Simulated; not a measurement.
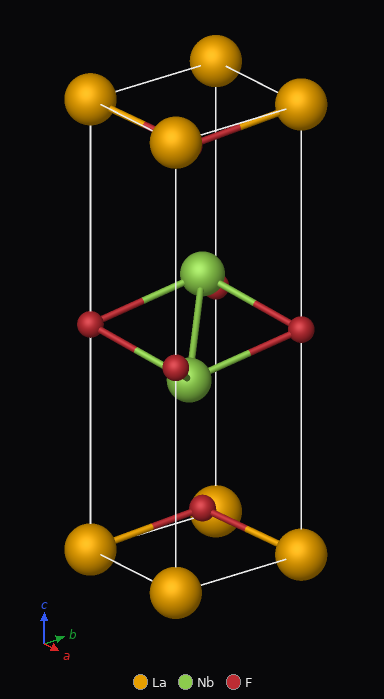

View slightly off an axis, drawn as a ball-and-stick model. The frame is the conventional unit cell; atoms at its boundary are shown with their periodic copies. Cell: a = 3.99 Å, b = 3.99 Å, c = 8.68 Å, α = 90.00°, β = 90.00°, γ = 120.00°.

Its origin is a structure type filled with these elements by a generator (whether the compound takes this form wasn't checked). Earlier steps of the study may have refined or changed the cell and positions. The program was used for an electronic-structure calculation on it.

Question: Characterise what is shown.

Answer: Its composition is LaNb₂F₃. The symmetry is that of P-3m1 (No. 164), on a primitive hexagonal lattice. It has 6 atoms to the cell (1 La, 2 Nb, 3 F). La is linked to six F at about 2.4 Å. Every Nb atom has three Nb and three F (about 2.8 Å to Nb, 2.4 Å to F) as neighbours. F takes two kinds of site: 2d with three La at about 2.4 Å; 1b with six Nb at about 2.4 Å. The bonds build LaF2 and Nb2F layers parallel to (001).

Run with DFT PBE, scalar-relativistic, plane waves, PAW and these settings: a 420 eV plane-wave basis, a 12×12×6 grid in reciprocal space, Gaussian smearing of 0.1 eV, no spin polarisation.

Question: Does it come out as a metal, or with a gap?

Answer: A metal: bands cross the Fermi level.

Question: State the Bader charges by element.

Answer: La +1.95 e; Nb +0.28 e; F -0.84 e.

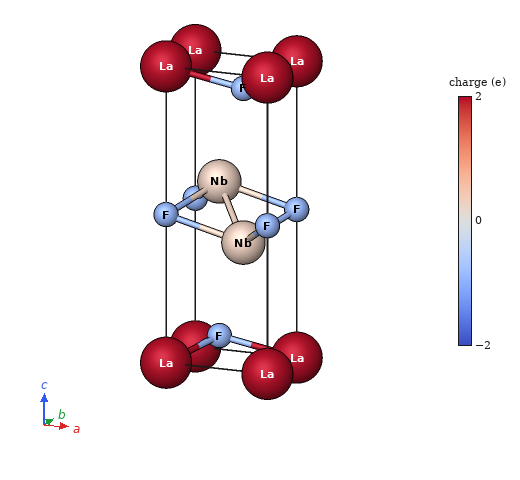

The atoms coloured by those charges. The run's cell of 6 atoms is drawn.

Question: Is the structure relaxed at this level of theory?

Answer: Yes. All forces vanish to within 0.01 eV/Å. The pressure is 0.0 GPa, close to zero.

The PBE single point behind this (6 atoms in its input) took 2.3 min of wall time on one thread of Intel Xeon 6975P-C (Granite Rapids), with a peak memory of 0.93 GiB. Command: `dft run input.yaml --threads 1 --pin off --max-ram 2560MiB --backend cpu --events-out ev --progress --plain --runs-dir out`. The host was shared, and the program was a development build.
